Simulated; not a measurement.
# HfSiO4: Cl on a O site, part 2 of 3

What does Cl on a O site do to the electrons of HfSiO4? The defect is relaxed in a supercell and its densities are compared with the perfect crystal's.

DFT PBE, scalar-relativistic, plane waves, PAW.

## 4. The neutral defect

Input file input.yaml:

```yaml
crystal:
  lattice:
    - [6.5725, 0.0, 0.0]
    - [0.0, 6.5725, 0.0]
    - [0.0, 0.0, 11.9264]
  atoms:
    - { symbol: Hf, position: [-0.0051158664, 0.481290251, 0.1137720781], spin: 0.2 }
    - { symbol: Hf, position: [0.4996113255, -0.0006772463, 0.3770291728] }
    - { symbol: Hf, position: [-0.0014513733, 0.4945542928, 0.6227824351] }
    - { symbol: Hf, position: [0.5007851314, -0.0037349206, 0.8743217194] }
    - { symbol: Hf, position: [0.0015077304, -0.0017105884, -0.0070073676], spin: 0.2 }
    - { symbol: Hf, position: [-0.0003165336, -0.012897047, 0.503838241] }
    - { symbol: Hf, position: [0.4981397737, 0.4992539096, 0.2489721091] }
    - { symbol: Hf, position: [0.4987883477, 0.4969703191, 0.7479428392] }
    - { symbol: Si, position: [0.5018445128, -0.0015250978, 0.1239766951] }
    - { symbol: Si, position: [-0.0031789506, 0.4819554239, 0.3721307009] }
    - { symbol: Si, position: [0.4998676853, -0.0048309881, 0.6263387391] }
    - { symbol: Si, position: [-0.0014615493, 0.4998199179, 0.8699172214] }
    - { symbol: Si, position: [-0.0035772537, 0.1304148978, 0.2825313088], spin: 0.08 }
    - { symbol: Si, position: [0.4965870416, 0.4957739862, -0.0025986258] }
    - { symbol: Si, position: [0.0002335812, -0.0061389223, 0.7488751611] }
    - { symbol: Si, position: [0.4990212812, 0.4999312167, 0.4991290042] }
    - { symbol: Cl, position: [0.0255373474, 0.8149706425, 0.1785842403], spin: 0.2 }
    - { symbol: O, position: [0.5048900901, 0.3135659128, 0.4104214319] }
    - { symbol: O, position: [0.0010775711, 0.8084551219, 0.6591133926] }
    - { symbol: O, position: [0.5020558396, 0.3110984868, 0.9072896634] }
    - { symbol: O, position: [0.6877584584, -0.0063873147, 0.0331319121] }
    - { symbol: O, position: [0.1902185022, 0.4874824182, 0.2851110356], spin: 0.06 }
    - { symbol: O, position: [0.6852885684, -0.0088207451, 0.5372889519] }
    - { symbol: O, position: [0.1853393392, 0.4974677075, 0.7824521989] }
    - { symbol: O, position: [-0.005291944, 0.1832541227, 0.1483509603] }
    - { symbol: O, position: [-0.001326357, 0.1808308585, 0.6617631286] }
    - { symbol: O, position: [0.4955620715, 0.684968468, 0.4088536595] }
    - { symbol: O, position: [0.4952242261, 0.6822841059, 0.9086796218] }
    - { symbol: O, position: [0.3174963961, 0.0037505377, 0.031773106] }
    - { symbol: O, position: [0.3139735991, -0.0061716474, 0.5377031587] }
    - { symbol: O, position: [0.8084201617, 0.5029573414, 0.2822552589], spin: 0.06 }
    - { symbol: O, position: [0.8122113226, 0.5006643633, 0.7821667111] }
    - { symbol: O, position: [0.5042377257, 0.1842039789, 0.2137128893] }
    - { symbol: O, position: [0.0010898434, 0.6767731972, 0.4606131814] }
    - { symbol: O, position: [0.5011777809, 0.1820069265, 0.7152345143] }
    - { symbol: O, position: [-0.0007591571, 0.6808267258, 0.9629384712] }
    - { symbol: O, position: [0.188462743, 0.0275405348, 0.3485312631] }
    - { symbol: O, position: [0.6832736783, 0.4992644754, 0.0862995901] }
    - { symbol: O, position: [0.1855724881, -0.0063913367, 0.8388295407] }
    - { symbol: O, position: [0.6829775475, 0.5032441744, 0.5901739064] }
    - { symbol: O, position: [-0.0074552302, 0.3116532561, 0.4744590146] }
    - { symbol: O, position: [0.4978020185, 0.8137939111, 0.214420598] }
    - { symbol: O, position: [-0.0038863541, 0.3098148586, 0.957075197] }
    - { symbol: O, position: [0.4984518942, 0.8114228824, 0.7169910278] }
    - { symbol: O, position: [0.3112339423, 0.4905592578, 0.0867951909] }
    - { symbol: O, position: [0.8113874594, 0.0123805772, 0.3463119294] }
    - { symbol: O, position: [0.3139804334, 0.4969773229, 0.5895674118] }
    - { symbol: O, position: [0.8149026656, -0.0090056598, 0.8387622237] }
magnetization:
  spin_polarized: true
basis:
  ecutwfc: 420
  fft_grid_basis: typed
kpoints:
  mp_grid: { grid: [2, 2, 1] }
hamiltonian:
  xc: pbe
  pseudopotentials: { kind: paw }
scf:
  occupations: { method: gaussian, width: 0.05 }
output:
  forces: true
  stress: false
  eigenvalues: true
  bader: true
  write_density: true
  volumetric_format: npy
  populations: true
```

Run with:

```sh
dft run input.yaml --threads 4 --pin off --max-ram 10240MiB --backend cpu --events-out ev --progress --plain --runs-dir out
```

Standard output:

```text
Warning: RAYON_NUM_THREADS=4 ignored (pool sized by the plan → 4); use --threads N
Engine: dft, aarch64-unknown-linux-gnu
Pseudopotentials: kind: paw
Pseudopotential: Hf, paw, valence charge 26, recommended cutoff 420 eV (normal), Hf.paw
Pseudopotential: Si, paw, valence charge 4, recommended cutoff 420 eV (normal), Si.paw
Pseudopotential: Cl, paw, valence charge 7, recommended cutoff 420 eV (normal), Cl.paw
Pseudopotential: O, paw, valence charge 6, recommended cutoff 420 eV (normal), O.paw
Functional definition: PBE
  parameter kappa = 0.804
  parameter beta = 0.06672455060314922
  exchange = pbe_x(kappa = kappa, mu = beta*pi^2/3)
  correlation = pbe_c(beta = beta)
Crystal: 48 atoms, lattice volume = 515.194 Å³
Basis set: ecut = 420 eV, 10083 PW (Γ), exchange–correlation on 90×90×160 points (8 copies of the dense FFT grid, shifted against one another)
Bands: 265, of which v1, the nominal top of the filled ones, is band 217 counted from 1 (216 counted from 0)
Symmetry: 1 space group operations
Space group: P1 (ITA 1), of the structure as read, at distance tolerance 8.0e-5 Å
Magnetic group: BNS 1.1 (UNI 1), of the structure as read, at distance tolerance 8.0e-5 Å
k-points: 4
Non-local potential: Hf, projectors of the file, l = 0: 3, l = 1: 2, l = 2: 2, l = 3: 3
Non-local potential: Si, projectors of the file, l = 0: 2, l = 1: 2, l = 2: 2
Non-local potential: Cl, projectors of the file, l = 0: 2, l = 1: 2, l = 2: 2
Non-local potential: O, projectors of the file, l = 0: 2, l = 1: 2, l = 2: 1
PAW form: soft (Blöchl's): semilocal exchange-correlation on the pseudo side does not see the compensation charge
PAW one-centre angular grid: Hf, 590 points (default); XC on 64 Gauss nodes
PAW one-centre angular grid: Si, 110 points (default); XC on 64 Gauss nodes
PAW one-centre angular grid: Cl, 110 points (default); XC on 64 Gauss nodes
PAW one-centre angular grid: O, 110 points (default); XC on 64 Gauss nodes
Initial density: superposition of atomic densities (chi_scale 0.1, normalization cell, long waves kept (reshape's long-wave potential 0.30 eV rms))
Starting moments: Σ|m| = 0.8 μB on 6 of 48 sites
Initial wavefunctions: pseudopotential atomic-orbital guess
Functional: x = pbe(κ = 0.804, μ = 0.2195149727645171), c = pbe(β = 0.06672455060314922)
SCF iter   1: F=—  HF=-149619.561964 eV  |F-HF|=—  |Δ(HF+E_count)|=         —  Δρ=5.45e-2 (↑5.43e-2 ↓5.45e-2)  dr2=1.12e2  dr2_m=2.47e-2  M=0.020 μB ∫|m|=0.089 μB  β_m=0.30  ethr=3.10e-3  ⟨swp⟩=6.0  Hψ=7812  notcnv=0  defer=116
Mixer restart at iter 1: flushing history
preconditioner: auto → Resta (q_TF=auto, 2.650 Å⁻¹)  ε∞=5.0  [insulator: Δε(μ)=0.121 eV  Ē_g=15.696 eV  σ=0.050 eV  W_gap=0.91  n_scr=150 (ndim 8)  ℏωp=31.4 eV  f_vac=0.000  D(μ)=2.30/eV (n_scr^D=2)  ε∞_Penn≈5.0]
spin=Collinear: Resta preconditioning applied to the charge; magnetization (m = ρ↑ − ρ↓) channel mixes plain (no charge-response kernel on spin).
SCF iter   2: F=—  HF=-149600.172975 eV  |F-HF|=—  |Δ(HF+E_count)|=    1.94e1  Δρ=3.50e-2 (↑3.45e-2 ↓3.50e-2)  dr2=4.22e1  dr2_m=1.27e-2  M=0.006 μB ∫|m|=0.066 μB  β_m=0.50  ethr=3.10e-3  ⟨swp⟩=3.0  Hψ=4237  notcnv=0  defer=319
SCF iter   3: F=—  HF=-149592.989201 eV  |F-HF|=—  |Δ(HF+E_count)|=    7.18e0  Δρ=1.31e-2 (↑1.30e-2 ↓1.31e-2)  dr2=4.35e0  dr2_m=3.37e-3  M=0.143 μB ∫|m|=0.157 μB  β_m=0.51  ethr=3.10e-3  ⟨swp⟩=3.4  Hψ=3989  notcnv=0  defer=319
SCF iter   4: F=—  HF=-149593.182198 eV  |F-HF|=—  |Δ(HF+E_count)|=   1.93e-1  Δρ=6.94e-3 (↑6.94e-3 ↓6.44e-3)  dr2=6.50e-1  dr2_m=5.51e-2  M=0.626 μB ∫|m|=0.631 μB  β_m=0.70  ethr=1.00e-3  ⟨swp⟩=3.2  Hψ=4313  notcnv=0  defer=318
SCF iter   5: F=—  HF=-149593.686540 eV  |F-HF|=—  |Δ(HF+E_count)|=   5.04e-1  Δρ=3.81e-3 (↑3.81e-3 ↓2.97e-3)  dr2=1.40e-1  dr2_m=2.95e-2  M=1.000 μB ∫|m|=1.022 μB  β_m=0.78  ethr=1.50e-4  ⟨swp⟩=2.6  Hψ=3945  notcnv=0  defer=318
SCF iter   6: F=—  HF=-149593.744900 eV  |F-HF|=—  |Δ(HF+E_count)|=   5.84e-2  Δρ=1.32e-3 (↑1.32e-3 ↓1.22e-3)  dr2=1.72e-2  dr2_m=2.48e-3  M=1.000 μB ∫|m|=1.054 μB  β_m=0.69  ethr=3.22e-5  ⟨swp⟩=3.1  Hψ=4833  notcnv=0  defer=327
SCF iter   7: F=—  HF=-149593.741901 eV  |F-HF|=—  |Δ(HF+E_count)|=   3.00e-3  Δρ=5.35e-4 (↑5.05e-4 ↓5.35e-4)  dr2=3.54e-3  dr2_m=4.35e-4  M=1.000 μB ∫|m|=1.050 μB  β_m=0.80  ethr=3.97e-6  ⟨swp⟩=2.1  Hψ=4039  notcnv=0  defer=327
SCF iter   8: F=—  HF=-149593.745280 eV  |F-HF|=—  |Δ(HF+E_count)|=   3.38e-3  Δρ=2.26e-4 (↑2.26e-4 ↓2.12e-4)  dr2=1.10e-3  dr2_m=1.28e-5  M=1.000 μB ∫|m|=1.047 μB  β_m=0.76  ethr=8.19e-7  ⟨swp⟩=2.0  Hψ=3856  notcnv=0  defer=327
SCF iter   9: F=—  HF=-149593.745472 eV  |F-HF|=—  |Δ(HF+E_count)|=   1.92e-4  Δρ=9.47e-5 (↑8.52e-5 ↓9.47e-5)  dr2=1.31e-4  dr2_m=4.15e-6  M=1.000 μB ∫|m|=1.047 μB  β_m=0.70  ethr=2.54e-7  ⟨swp⟩=2.0  Hψ=3834  notcnv=0  defer=328
SCF iter  10: F=—  HF=-149593.745488 eV  |F-HF|=—  |Δ(HF+E_count)|=   1.66e-5  Δρ=3.90e-5 (↑3.81e-5 ↓3.90e-5)  dr2=2.14e-5  dr2_m=9.79e-7  M=1.000 μB ∫|m|=1.047 μB  β_m=0.83  ethr=3.04e-8  ⟨swp⟩=2.0  Hψ=3815  notcnv=0  defer=328
SCF iter  11: F=—  HF=-149593.745679 eV  |F-HF|=—  |Δ(HF+E_count)|=   1.90e-4  Δρ=1.31e-5 (↑1.31e-5 ↓1.29e-5)  dr2=2.54e-6  dr2_m=3.47e-8  M=1.000 μB ∫|m|=1.047 μB  β_m=0.91  ethr=4.94e-9  ⟨swp⟩=2.0  Hψ=3852  notcnv=0  defer=328
SCF iter  12: F=—  HF=-149593.745681 eV  |F-HF|=—  |Δ(HF+E_count)|=   1.92e-6  Δρ=7.91e-6 (↑7.86e-6 ↓7.91e-6)  dr2=9.74e-7  dr2_m=1.50e-9  M=1.000 μB ∫|m|=1.047 μB  β_m=0.80  ethr=5.86e-10  ⟨swp⟩=2.0  Hψ=3596  notcnv=0  defer=328
SCF iter  13: F=—  HF=-149593.745681 eV  |F-HF|=—  |Δ(HF+E_count)|=   1.06e-7  Δρ=2.17e-6 (↑2.17e-6 ↓2.15e-6)  dr2=7.76e-8  dr2_m=1.40e-9  M=1.000 μB ∫|m|=1.047 μB  β_m=0.78  ethr=2.31e-11  ⟨swp⟩=11.2  Hψ=12248  notcnv=0
SCF iter  14: F=-149593.745681 eV  HF=-149593.745681 eV  |F-HF|=9.31e-10  |Δ(HF+E_count)|=   2.32e-8  Δρ=7.23e-7 (↑7.06e-7 ↓7.23e-7)  dr2=1.05e-8  dr2_m=7.40e-11  M=1.000 μB ∫|m|=1.047 μB  ethr=1.79e-11  ⟨swp⟩=4.0  Hψ=5975  notcnv=0
SCF 1 converged in 14 iterations: F = -149593.745681 eV  dr2 = 1.05e-8
SCF converged after 14 iterations
Magnetization: 1.0000 μB (217.0000 up, 216.0000 down)
Absolute magnetization: 1.0511 μB (∫|ρ↑−ρ↓|, with the PAW one-centre terms)
Spin contamination: 0.0019 ħ² per cell (⟨S²⟩ above its minimum at these occupations)
Per-site moments (μB) at R_I (Å): [(-0.000941341121097523, 0.8257360006652258), (0.006737768385886711, 0.8585586775667577), (0.007721081823390454, 0.8696277901087789), (9.064459644029802e-5, 0.8680017383780505), (0.007973576180526588, 0.8630042630662215), (0.0002607009499086528, 0.8678186759771878), (0.012687864968292517, 0.8541410289640083), (6.635523694016687e-5, 0.8660225053901504), (8.602839291910748e-5, 0.6696945122826164), (0.009226651518881957, 0.6770683045414319), (2.8457686426902287e-5, 0.6664541390233261), (9.913471708416718e-5, 0.6644994581755959), (0.08268065249723452, 0.6726996655834487), (4.77878135368541e-6, 0.6679361095691216), (0.00018848925407690317, 0.6638022156667016), (5.208808715786483e-5, 0.6678319003163602), (0.0006350284630805948, 0.9627993583502128), (0.0005333573596116545, 0.6678319003163602), (0.0005561845291176966, 0.6690915584374312), (2.1505091742021167e-5, 0.6689054901844477), (0.0002047264867744406, 0.6737748823027653), (0.05807474365107835, 0.6770683045414319), (5.983270448132463e-5, 0.666899311836887), (0.0001540416461301022, 0.6645928325618979), (0.03577864056015469, 0.6755004266380332), (0.001736208592254434, 0.6638022156667016), (0.002736085534424352, 0.6700747371769614), (2.115838259237198e-5, 0.6679953077216959), (0.0001807427919539793, 0.6751013313752801), (6.818198093970403e-5, 0.6664541390233261), (0.05963840173967171, 0.6779701563319582), (0.0001365109644001909, 0.6644994581755959), (0.00012751211967688636, 0.6696945122826164), (0.0010457355591068252, 0.6845417059348179), (4.548125702405134e-5, 0.6692266755457036), (0.00011752114726409339, 0.6710091971684564), (0.03338536788936158, 0.6740135874035628), (6.72298560579499e-5, 0.668981646555511), (0.0001429061206016052, 0.6695773444147788), (9.457463019532249e-5, 0.6704014938954788), (0.0486329174464555, 0.683188137873842), (0.0026258681414793616, 0.66992642582213), (0.000461386582013156, 0.6702708095610158), (3.1334605175061676e-5, 0.6686387071525328), (-5.9903344830112116e-5, 0.6679361095691216), (0.037296692859230554, 0.6726996655834487), (7.912782154631892e-5, 0.6705962417695968), (0.0001385271585965927, 0.6693870155570686)]
Free energy (F): -149593.745681 eV
Harris-Foulkes:  -149593.745681 eV  (|F-HF|=9.31e-10)
Internal energy: -149593.745681 eV  (E = F + TS)
E sigma→0 (E₀):  -149593.745681 eV
Fermi energy:    14.111255 eV
--- Per-component energies (eV) ---
  E_band       = -687.735908
  E_kinetic    = 9412.017275
  E_local      = -63643.255745  (includes V_loc(G=0)·N_el)
  E_nonlocal   = -8225.753338
  E_hartree    = 28545.384791
  E_xc         = -5263.070768
  E_vxc        = -5581.440663  (∫ρ·V_xc dr)
  E_paw        = -65096.845818  (= ΣΔE_a)
  E_vpaw       = 10259.852696  (= ΣTr[D̂ρ^β])
  E_aug_tail   = 0.077821  (compensation charges beyond the density's cutoff)
  E_ewald      = -45322.299899
  E_smearing   = -0.000000  (= −TS)
  E_closure    = 0.000000  (closes the sum)
  Σ components = -149593.745681   (vs F -149593.745681, Δ=0.00e0)
--- Forces (eV/Å), atoms counted from 1 ---
  atom   1  Hf     0.02028509    -0.00867888     0.00258532
  atom   2  Hf     0.00654330    -0.00458962     0.00319841
  atom   3  Hf    -0.00304242     0.00319999     0.01749604
  atom   4  Hf     0.00539939     0.00154796    -0.00079560
  atom   5  Hf    -0.00584151     0.00502294     0.02206749
  atom   6  Hf     0.00022686    -0.00474691     0.00782222
  atom   7  Hf    -0.00462531    -0.00606034     0.00028100
  atom   8  Hf    -0.00066107     0.00189374     0.00410372
  atom   9  Si    -0.00814071    -0.00395524    -0.03350124
  atom  10  Si     0.00889560    -0.01572454    -0.00590202
  atom  11  Si     0.00246334    -0.00108762     0.02401928
  atom  12  Si    -0.01186211    -0.00143853     0.00679990
  atom  13  Si    -0.00808456     0.00295537    -0.03000760
  atom  14  Si     0.01191468     0.00511599    -0.02144044
  atom  15  Si    -0.01110803    -0.00209429     0.01834349
  atom  16  Si    -0.00793891     0.00180824     0.00818004
  atom  17  Cl    -0.00513914     0.02205782     0.01231904
  atom  18  O     -0.00410352    -0.00009532     0.00017924
  atom  19  O      0.00557133     0.00046653    -0.00244094
  atom  20  O     -0.00926469    -0.00603306    -0.01221994
  atom  21  O      0.01259863    -0.00029157     0.00152286
  atom  22  O      0.00032974    -0.00086096     0.01878922
  atom  23  O     -0.00237425     0.00040751    -0.00143063
  atom  24  O      0.00167204     0.00215208    -0.00667512
  atom  25  O     -0.01788644    -0.00976150     0.00493941
  atom  26  O      0.00326882    -0.00015412    -0.00389973
  atom  27  O      0.00753048    -0.00286337     0.00751740
  atom  28  O     -0.00140595     0.00158287    -0.00960422
  atom  29  O     -0.00527201    -0.00389356     0.00061671
  atom  30  O     -0.00401027    -0.00039678    -0.00201526
  atom  31  O      0.00726313     0.00196316     0.00673505
  atom  32  O      0.00667974     0.00109954    -0.00973723
  atom  33  O      0.00537608     0.02169992     0.01840021
  atom  34  O     -0.00389705     0.00786647    -0.00111939
  atom  35  O      0.00569149    -0.00049110    -0.01221104
  atom  36  O      0.00522624    -0.00624362    -0.00889436
  atom  37  O     -0.00411224     0.00383939    -0.00996132
  atom  38  O     -0.01802273    -0.01638634     0.01194010
  atom  39  O      0.00481440     0.00031143    -0.01236853
  atom  40  O      0.00023218     0.00085271    -0.00562687
  atom  41  O      0.00294642    -0.00001120    -0.01266302
  atom  42  O     -0.01366206    -0.00227072     0.00141704
  atom  43  O      0.00818314     0.00266855     0.02642757
  atom  44  O      0.00093230     0.00271682    -0.01065863
  atom  45  O      0.00175682     0.00075818     0.00910021
  atom  46  O      0.00735184     0.00588446    -0.00985231
  atom  47  O      0.00444764     0.00038803    -0.00365312
  atom  48  O      0.00285333    -0.00009871    -0.00812249
  max |Σ_I F_I| component: 3.18e-5 eV/Å
--- Band table (eV; the first three rows and the last of 8) ---
[... 4 lines left out ...]
--- Löwdin populations: 48 sites ---
  site symbol       q [e]    m [muB]
     0     Hf     24.6182    -0.0034
     1     Hf     24.4904     0.0211
     2     Hf     24.4979     0.0173
     3     Hf     24.4895     0.0003
     4     Hf     24.5669     0.0215
     5     Hf     24.4982     0.0007
     6     Hf     24.5056     0.0348
     7     Hf     24.4864     0.0002
     8     Si      2.3362     0.0014
     9     Si      2.4463     0.0820
    10     Si      2.3325     0.0001
    11     Si      2.3268     0.0008
    12     Si      2.6802     0.4403
    13     Si      2.3342     0.0000
    14     Si      2.3293     0.0011
    15     Si      2.3305     0.0006
    16     Cl      7.0658     0.0012
    17      O      6.7217     0.0007
    18      O      6.7068     0.0008
    19      O      6.7214     0.0000
    20      O      6.7216     0.0002
    21      O      6.7145     0.0667
    22      O      6.7191     0.0001
    23      O      6.7197     0.0003
    24      O      6.6675     0.0395
    25      O      6.7215     0.0027
    26      O      6.7168     0.0027
    27      O      6.7217     0.0000
    28      O      6.7204     0.0001
    29      O      6.7202     0.0001
    30      O      6.7101     0.0680
    31      O      6.7189     0.0003
    32      O      6.7291     0.0005
    33      O      6.7151     0.0016
    34      O      6.7201     0.0001
    35      O      6.7143     0.0003
    36      O      6.6962     0.0396
    37      O      6.7200     0.0001
    38      O      6.7120     0.0004
    39      O      6.7167     0.0001
    40      O      6.6915     0.0509
    41      O      6.7225     0.0027
    42      O      6.7040     0.0005
    43      O      6.7156     0.0000
    44      O      6.7270     0.0000
    45      O      6.6948     0.0445
    46      O      6.7179     0.0001
    47      O      6.7123     0.0004
  spilling = 0.005853 (of n_electrons = 433.000000)
--- Bader charges: 48 sites ---
  site symbol  charge [e]  shift [e]    m [muB]
     0     Hf      2.6301     0.0052    -0.0024
     1     Hf      2.7122     0.0049     0.0143
     2     Hf      2.7120     0.0050     0.0142
     3     Hf      2.7176     0.0049     0.0002
     4     Hf      2.6837     0.0049     0.0154
     5     Hf      2.7017     0.0048     0.0003
     6     Hf      2.7043     0.0049     0.0267
     7     Hf      2.7200     0.0049     0.0002
     8     Si      3.2522     0.0114     0.0002
     9     Si      3.1709     0.0107     0.0429
    10     Si      3.2589     0.0107     0.0000
    11     Si      3.2608     0.0107     0.0002
    12     Si      2.5333     0.0084     0.4330
    13     Si      3.2580     0.0107     0.0000
    14     Si      3.2596     0.0110     0.0004
    15     Si      3.2559     0.0111     0.0001
    16     Cl     -0.6265     0.0009     0.0023
    17      O     -1.4979     0.0014     0.0008
    18      O     -1.4947     0.0015     0.0010
    19      O     -1.4961     0.0017     0.0001
    20      O     -1.4890     0.0017     0.0006
    21      O     -1.4841     0.0014     0.0876
    22      O     -1.4956     0.0013     0.0005
    23      O     -1.4992     0.0013     0.0005
    24      O     -1.4715     0.0010     0.0595
    25      O     -1.4968     0.0014     0.0034
    26      O     -1.4939     0.0016     0.0062
    27      O     -1.4959     0.0014     0.0001
    28      O     -1.4868     0.0017     0.0006
    29      O     -1.4962     0.0014     0.0005
    30      O     -1.4840     0.0014     0.0895
    31      O     -1.4982     0.0013     0.0005
    32      O     -1.5014     0.0018     0.0009
    33      O     -1.4760     0.0014     0.0020
    34      O     -1.4946     0.0016     0.0001
    35      O     -1.4943     0.0016     0.0005
    36      O     -1.4743     0.0016     0.0525
    37      O     -1.4950     0.0015     0.0005
    38      O     -1.4903     0.0015     0.0006
    39      O     -1.4915     0.0016     0.0004
    40      O     -1.4781     0.0012     0.0749
    41      O     -1.4942     0.0018     0.0064
    42      O     -1.4849     0.0013     0.0017
    43      O     -1.4919     0.0015     0.0001
    44      O     -1.4999     0.0014     0.0003
    45      O     -1.4752     0.0016     0.0586
    46      O     -1.4925     0.0016     0.0004
    47      O     -1.4905     0.0015     0.0006
  estimated error of the sums over rays = 5.5e-4 e
```

Run time: 3.1 min. Hardware: 4 threads of Arm Neoverse V1, shared host; peak memory 2.9 GiB.

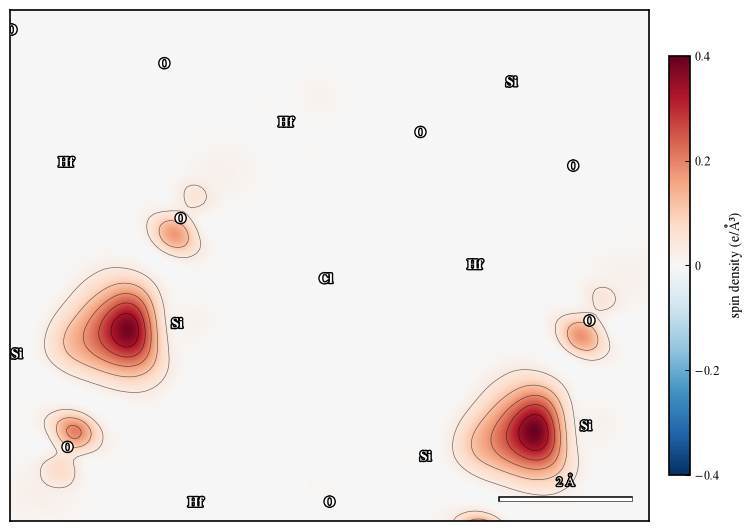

Spin density (up less down): a map on a plane through the defect site (centre) and two of its neighbours.

> How large is the moment, and where does it sit?

- The supercell carries 1.0 μB.
- The unpaired spin is localised: about 80 % lies on the atoms within 3.2 Å of the site, which are 30 % of all atoms; mostly on one Si atom 2.5 Å from the site (30 %), two O atoms 2.8 Å from the site (25 % together), one O atom 5.0 Å from the site (10 %) and one O atom 2.4 Å from the site (under 10 %).

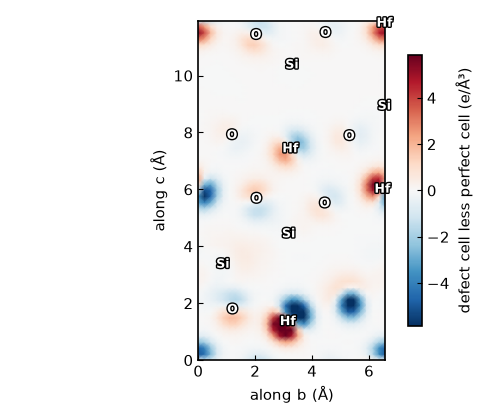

Density of the defect cell less that of the perfect one in a lattice plane of the grid's cell (edges 6.57 and 11.93 Å, at 0.000 of the third edge), which holds Hf and Si and O; moved atoms show as pairs of gain and loss.

[end of part 2 of 3]
